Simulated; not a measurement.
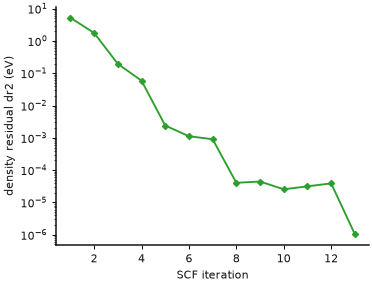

Convergence history. SCF iterations of a calculation: density residual dr2. The run: SrEuS2 (R-3m, 4 atoms in the cell), by the program, DFT LDA+U, scalar-relativistic, plane waves, PAW; cutoff 420 eV, 6×6×6 k-mesh, Gaussian smearing of 0.05 eV, non-collinear spins, U = 7 eV on Eu f.

It was still iterating, at step 13, when the time limit ended it. The residual goes from 5 at the first step to 10⁻⁶ at the last. The program keeps the magnetisation out of the quasi-Newton mixer until iteration 9 and then restarts the mixer with it. The residual starts near 5 and ends near 10⁻⁶ eV.

Time and hardware: a run of the LDA+U single point behind this was stopped at its time limit after 2.9 min of wall time on 4 threads of Arm Neoverse V1. Shared host; development build.
